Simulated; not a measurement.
## Run report: PC, single-point calculation

PC (2 atoms in the cell), computed with DFT PBE, scalar-relativistic, plane waves, PAW, spin-polarised.

The structure was made by a generator, so it may or may not be a known phase. Figures and captions count atoms from 1; the log counts them from 0 in places.

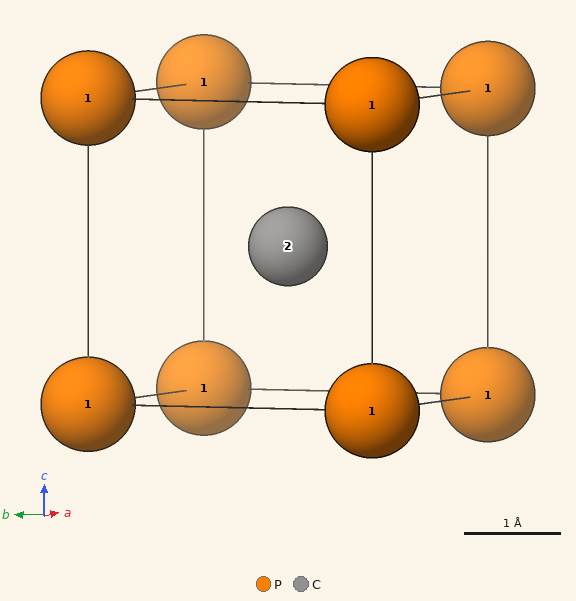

The input geometry (ball-and-stick view of the cell of the calculation, seen at an oblique angle; atoms are numbered from 1 in the order of the input).

Input file:
```yaml
crystal:
  lattice:
    - [3.1945687, 0.0, 0.0]
    - [0.0, 3.1945687, 0.0]
    - [0.0, 0.0, 3.1945687]
  atoms:
    - { symbol: P, position: [0.0, 0.0, 0.0] }
    - { symbol: C, position: [0.5, 0.5, 0.5], spin: 1.0 }
basis:
  ecutwfc: 420
kpoints:
  mp_grid: { grid: [6, 6, 6] }
hamiltonian:
  xc: pbe
scf:
  occupations: { method: gaussian, width: 0.1 }
  lower_state_search: "off"
output:
  forces: true
  stress: true
  eigenvalues: true
  populations: true
magnetization:
  spin_polarized: true
```

Command:
```bash
dft run input.yaml --threads 1 --pin off --max-ram 2560MiB --backend cpu --events-out ev --progress --plain --runs-dir out
```

The program's output:
```
Engine: dft, aarch64-unknown-linux-gnu
Pseudopotentials: kind: paw
Pseudopotential: P, paw, valence charge 5, recommended cutoff 420 eV (normal), P.paw
Pseudopotential: C, paw, valence charge 4, recommended cutoff 420 eV (normal), C.paw
Functional definition: PBE
  parameter kappa = 0.804
  parameter beta = 0.06672455060314922
  exchange = pbe_x(kappa = kappa, mu = beta*pi^2/3)
  correlation = pbe_c(beta = beta)
Crystal: 2 atoms, lattice volume = 32.601 Å³
Basis set: ecut = 420 eV, 619 PW (Γ), exchange–correlation on 48×48×48 points (8 copies of the dense FFT grid, shifted against one another)
Bands: 9, of which v1, the nominal top of the filled ones, is band 5 counted from 1 (4 counted from 0)
Symmetry: 48 space group operations
Space group: Pm-3m (ITA 221), of the structure as read, at distance tolerance 3.2e-5 Å
Magnetic group: BNS 221.92 (UNI 1594), of the structure as read, at distance tolerance 3.2e-5 Å
k-points: 20 of 216
Non-local potential: P, projectors of the file, l = 0: 2, l = 1: 2, l = 2: 2
Non-local potential: C, projectors of the file, l = 0: 2, l = 1: 2, l = 2: 1
PAW form: soft (Blöchl's): semilocal exchange-correlation on the pseudo side does not see the compensation charge
PAW one-centre angular grid: P, 110 points (default); XC on 64 Gauss nodes
PAW one-centre angular grid: C, 110 points (default); XC on 64 Gauss nodes
Starting moments: Σ|m| = 1 μB on 1 of 2 sites
Initial wavefunctions: pseudopotential atomic-orbital guess
Functional: x = pbe(κ = 0.804, μ = 0.2195149727645171), c = pbe(β = 0.06672455060314922)
SCF iter   1: F=—  HF=-1000.475335 eV  |F-HF|=—  |Δ(HF+E_count)|=         —  Δρ=2.48e-2 (↑1.96e-2 ↓2.48e-2)  dr2=1.24e0  dr2_m=1.85e-2  M=0.627 μB ∫|m|=0.772 μB  β_m=0.30  ethr=3.10e-3  ⟨swp⟩=6.3  Hψ=2560  notcnv=0
preconditioner: auto → none  [metal: Δε(μ)=0.058 eV  Ē_g=9.292 eV  σ=0.100 eV  W_gap=0.31  n_scr=6 (ndim 8)  ℏωp=19.5 eV  f_vac=0.000  D(μ)=1.10/eV (n_scr^D=6)  sad-step TF]
SCF iter   2: F=—  HF=-1000.307516 eV  |F-HF|=—  |Δ(HF+E_count)|=   1.68e-1  Δρ=1.32e-2 (↑1.05e-2 ↓1.32e-2)  dr2=2.23e-1  dr2_m=1.64e-2  M=0.599 μB ∫|m|=0.682 μB  β_m=0.30  ethr=3.10e-3  ⟨swp⟩=2.0  Hψ=787  notcnv=0  defer=6
SCF iter   3: F=—  HF=-1000.276760 eV  |F-HF|=—  |Δ(HF+E_count)|=   3.08e-2  Δρ=9.98e-3 (↑9.98e-3 ↓6.63e-3)  dr2=2.22e-2  dr2_m=1.56e-2  M=0.563 μB ∫|m|=0.616 μB  β_m=0.30  ethr=2.48e-3  ⟨swp⟩=1.8  Hψ=411  notcnv=0  defer=10
SCF iter   4: F=—  HF=-1000.279855 eV  |F-HF|=—  |Δ(HF+E_count)|=   3.09e-3  Δρ=6.01e-3 (↑5.82e-3 ↓6.01e-3)  dr2=5.05e-4  dr2_m=1.03e-2  M=0.533 μB ∫|m|=0.587 μB  β_m=0.30  ethr=2.46e-4  ⟨swp⟩=2.9  Hψ=784  notcnv=0  defer=14
SCF iter   5: F=—  HF=-1000.285749 eV  |F-HF|=—  |Δ(HF+E_count)|=   5.89e-3  Δρ=5.34e-3 (↑5.34e-3 ↓5.07e-3)  dr2=1.38e-4  dr2_m=8.04e-3  M=0.505 μB ∫|m|=0.559 μB  β_m=0.30  ethr=5.61e-6  ⟨swp⟩=2.6  Hψ=541  notcnv=0  defer=14
SCF iter   6: F=—  HF=-1000.290129 eV  |F-HF|=—  |Δ(HF+E_count)|=   4.38e-3  Δρ=4.63e-3 (↑4.29e-3 ↓4.63e-3)  dr2=9.65e-5  dr2_m=5.93e-3  M=0.483 μB ∫|m|=0.537 μB  β_m=0.30  ethr=1.53e-6  ⟨swp⟩=2.0  Hψ=536  notcnv=0  defer=14
SCF iter   7: F=—  HF=-1000.293248 eV  |F-HF|=—  |Δ(HF+E_count)|=   3.12e-3  Δρ=4.05e-3 (↑4.05e-3 ↓3.88e-3)  dr2=2.86e-5  dr2_m=4.69e-3  M=0.461 μB ∫|m|=0.516 μB  β_m=0.30  ethr=1.07e-6  ⟨swp⟩=2.1  Hψ=516  notcnv=0  defer=14
SCF iter   8: F=—  HF=-1000.295607 eV  |F-HF|=—  |Δ(HF+E_count)|=   2.36e-3  Δρ=3.54e-3 (↑3.54e-3 ↓3.39e-3)  dr2=1.84e-5  dr2_m=3.59e-3  M=0.444 μB ∫|m|=0.498 μB  β_m=0.30  ethr=3.18e-7  ⟨swp⟩=2.2  Hψ=547  notcnv=0  defer=14
SCF iter   9: F=—  HF=-1000.297369 eV  |F-HF|=—  |Δ(HF+E_count)|=   1.76e-3  Δρ=3.08e-3 (↑3.08e-3 ↓2.98e-3)  dr2=8.95e-6  dr2_m=2.74e-3  M=0.429 μB ∫|m|=0.483 μB  β_m=0.30  ethr=2.05e-7  ⟨swp⟩=2.1  Hψ=554  notcnv=0  defer=14
Mixer restart at iter 9: flushing history
spin-set hold released at iteration 9 (site moments contracting): the magnetisation degrees of freedom join the quasi-Newton model from the next iteration; the mixer history was flushed
SCF iter  10: F=—  HF=-1000.298692 eV  |F-HF|=—  |Δ(HF+E_count)|=   1.32e-3  Δρ=2.68e-3 (↑2.68e-3 ↓2.61e-3)  dr2=5.28e-6  dr2_m=2.09e-3  M=0.417 μB ∫|m|=0.470 μB  β_m=0.31  ethr=9.95e-8  ⟨swp⟩=2.2  Hψ=551  notcnv=0  defer=14
SCF iter  11: F=—  HF=-1000.301725 eV  |F-HF|=—  |Δ(HF+E_count)|=   3.03e-3  Δρ=1.45e-3 (↑1.45e-3 ↓1.33e-3)  dr2=1.20e-5  dr2_m=5.77e-4  M=0.377 μB ∫|m|=0.423 μB  β_m=0.63  ethr=5.87e-8  ⟨swp⟩=3.4  Hψ=691  notcnv=0  defer=14
SCF iter  12: F=—  HF=-1000.302863 eV  |F-HF|=—  |Δ(HF+E_count)|=   1.14e-3  Δρ=3.07e-4 (↑2.17e-4 ↓3.07e-4)  dr2=1.17e-4  dr2_m=7.01e-6  M=0.335 μB ∫|m|=0.370 μB  β_m=0.48  ethr=5.87e-8  ⟨swp⟩=3.5  Hψ=755  notcnv=0  defer=14
SCF iter  13: F=—  HF=-1000.302843 eV  |F-HF|=—  |Δ(HF+E_count)|=   2.00e-5  Δρ=1.57e-4 (↑1.57e-4 ↓1.49e-4)  dr2=4.22e-7  dr2_m=6.93e-6  M=0.335 μB ∫|m|=0.370 μB  β_m=0.74  ethr=5.87e-8  ⟨swp⟩=2.2  Hψ=599  notcnv=0  defer=12
SCF iter  14: F=—  HF=-1000.302860 eV  |F-HF|=—  |Δ(HF+E_count)|=   1.77e-5  Δρ=2.82e-5 (↑2.67e-5 ↓2.82e-5)  dr2=1.25e-6  dr2_m=7.69e-8  M=0.335 μB ∫|m|=0.367 μB  β_m=0.76  ethr=4.69e-9  ⟨swp⟩=3.1  Hψ=650  notcnv=0  defer=12
iter 15 did not close the SCF: its close was put off for a magnetic moment that had not settled (scf_convergence_deferred on its scf_iter line)
SCF iter  15: F=-1000.302860 eV  HF=-1000.302860 eV  |F-HF|=2.69e-8  |Δ(HF+E_count)|=   2.66e-8  Δρ=6.47e-6 (↑6.11e-6 ↓6.47e-6)  dr2=1.04e-9  dr2_m=1.14e-8  M=0.336 μB ∫|m|=0.367 μB  β_m=0.88  ethr=1.11e-9  ⟨swp⟩=5.5  Hψ=2035  notcnv=0
iter 16 did not close the SCF: its close was put off for a magnetic moment that had not settled (scf_convergence_deferred on its scf_iter line)
SCF iter  16: F=-1000.302860 eV  HF=-1000.302860 eV  |F-HF|=1.21e-9  |Δ(HF+E_count)|=   4.03e-8  Δρ=1.79e-6 (↑1.50e-6 ↓1.79e-6)  dr2=2.35e-10  dr2_m=7.60e-10  M=0.336 μB ∫|m|=0.367 μB  β_m=0.90  ethr=1.16e-11  ⟨swp⟩=1.6  Hψ=1104  notcnv=0
SCF iter  17: F=-1000.302860 eV  HF=-1000.302860 eV  |F-HF|=2.30e-11  |Δ(HF+E_count)|=   2.37e-9  Δρ=3.15e-7 (↑1.98e-7 ↓3.15e-7)  dr2=1.86e-11  dr2_m=1.77e-11  M=0.336 μB ∫|m|=0.367 μB  ethr=2.62e-12  ⟨swp⟩=1.4  Hψ=1090  notcnv=0
SCF 1 converged in 17 iterations: F = -1000.302860 eV  dr2 = 1.86e-11
  greatest PAW one-centre occupation: 0.862 electrons in one spin orbital (limit 2), on the P atom at site 0 (counted from 0), in its partial waves of l = 0
```

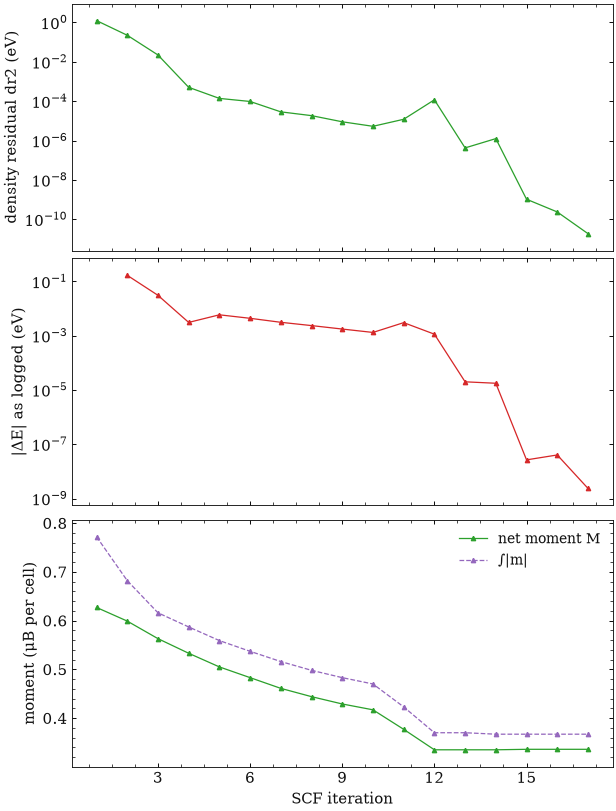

Convergence of the self-consistent field: density residual dr2, size of the energy change and magnetic moment against the SCF iteration. The residual falls unevenly and jumps up by a factor of two or more 3 times on the way down. The net moment goes from 0.6 to 0.3 μB per cell.

```
SCF converged after 17 iterations
Magnetization: 0.3361 μB (4.6680 up, 4.3320 down)
Absolute magnetization: 0.3671 μB (∫|ρ↑−ρ↓|, with the PAW one-centre terms)
Spin contamination: 0.0051 ħ² per cell (⟨S²⟩ above its minimum at these occupations)
Per-site moments (μB) at R_I (Å): [(-0.00928393673778354, 1.1412132799380346), (0.30466759981852803, 1.1412132799380346)]
Free energy (F): -1000.302860 eV
Harris-Foulkes:  -1000.302860 eV  (|F-HF|=2.30e-11)
Internal energy: -1000.295323 eV  (E = F + TS)
E sigma→0 (E₀):  -1000.299092 eV
Entropy (-TS):   -0.007538 eV (-3.769 meV/atom)
Fermi energy:    5.483102 eV
--- Per-component energies (eV) ---
  E_band       = 0.653509
  E_kinetic    = 134.060012
  E_local      = -113.851337  (includes V_loc(G=0)·N_el)
  E_nonlocal   = 61.648064
  E_hartree    = 19.802484
  E_xc         = -101.382085
  E_vxc        = -109.563633  (∫ρ·V_xc dr)
  E_paw        = -666.098061  (= ΣΔE_a)
  E_vpaw       = -11.244558  (= ΣTr[D̂ρ^β])
  E_aug_tail   = 0.000005  (compensation charges beyond the density's cutoff)
  E_ewald      = -334.474406
  E_smearing   = -0.007538  (= −TS)
  E_closure    = 0.000000  (closes the sum)
  Σ components = -1000.302860   (vs F -1000.302860, Δ=0.00e0)
--- Forces (eV/Å), atoms counted from 1 ---
  atom   1  P     -0.00000000     0.00000000     0.00000000
  atom   2  C      0.00000000    -0.00000000    -0.00000000
  max |Σ_I F_I| component: 3.25e-30 eV/Å
--- Stress (GPa, compression-positive) ---
      -23.524870       0.000000      -0.000000
        0.000000     -23.524870       0.000000
       -0.000000       0.000000     -23.524870
  P = ⅓ Tr σ = -23.5249 GPa (-235.249 kbar)
--- Band table (eV; the first three rows and the last of 40) ---
  k-point 0 ↑: bands = ["-7.9273", "-0.2886", "4.1633", "4.1633", "4.1633", "9.8354", "9.8354", "9.8354", "11.4285"]
  k-point 1 ↑: bands = ["-7.5860", "-1.0525", "3.9685", "4.4455", "4.4455", "8.9004", "9.3900", "9.3900", "11.7663"]
  k-point 2 ↑: bands = ["-6.5822", "-2.9311", "4.3440", "5.2384", "5.2384", "7.2660", "8.2506", "8.2506", "12.6758"]
  k-point 19 ↓: bands = ["-2.1370", "-1.9092", "3.3895", "3.3895", "3.3895", "3.9152", "3.9152", "3.9152", "18.2464"]
--- Löwdin populations: 2 sites ---
  site symbol       q [e]    m [muB]
     0      P      4.5806    -0.0301
     1      C      4.3603     0.3616
  spilling = 0.006571 (of n_electrons = 9.000000)
```

File populations.tsv:
```
# site	symbol	l	j	q_up	q_dn
# orbitals = lowdin
# n_electrons = 9.000000
# spilling = 0.006571
0	P	0_3S	-	0.952253	0.949456
0	P	1_3P	-	1.323016	1.355868
1	C	0_2S	-	0.944484	0.937697
1	C	1_2P	-	1.416448	1.061636
```

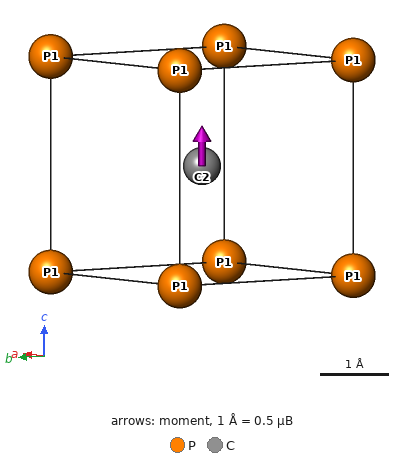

Magnetic moments of the sites as pink arrows (ball-and-stick view of the cell of the calculation, seen at an oblique angle; atoms are numbered from 1 in the order of the input); small moments hardly show. The run is collinear, so the axis drawn is arbitrary. Site moments: C2 (0.30 μB). They are counted near the atoms and needn't add up to the moment of the cell.

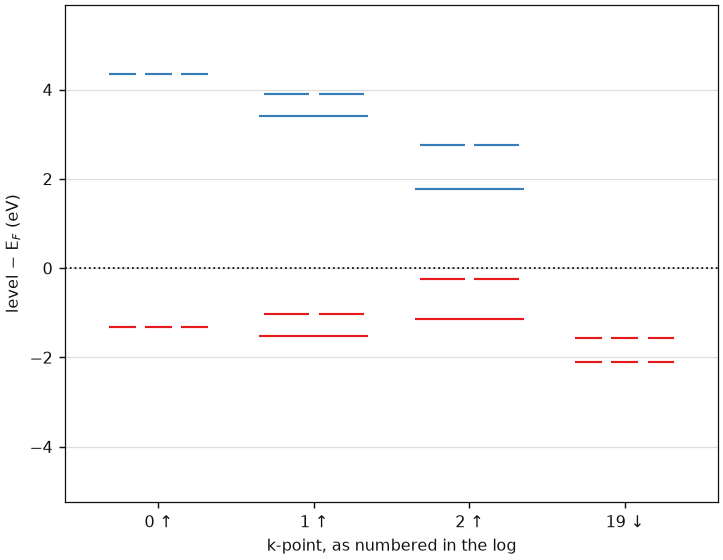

Kohn–Sham levels near the Fermi level (dotted) at the few k-points that the log prints; levels within 0.02 eV of each other stand side by side. The system is metallic on the full mesh.

Key numbers:

```json
{"quantity": "outcome", "value": "converged"}
{"quantity": "space group (tolerance 0.01 Å)", "value": "Pm-3m (221)"}
{"quantity": "electrons treated", "value": "9"}
{"quantity": "free energy", "value": "−1000.3029 eV"}
{"quantity": "Fermi energy", "value": "5.483 eV"}
{"quantity": "gap on the k-point mesh", "value": "none (metallic)"}
{"quantity": "net moment of the cell", "value": "0.34 μB"}
{"quantity": "integrated absolute moment", "value": "0.37 μB"}
{"quantity": "pressure", "value": "−23.52 GPa"}
{"quantity": "largest force (length of the vector)", "value": "under 0.001 eV/Å"}
{"quantity": "hardware", "value": "1 thread of Arm Neoverse V2, 24 GiB of memory available, shared host"}
{"quantity": "wall time", "value": "1.7 s"}
{"quantity": "peak memory", "value": "0.25 GiB"}
```

Remarks:

The cell is under a tension of 24 GPa at this level, so it is not at its equilibrium volume.
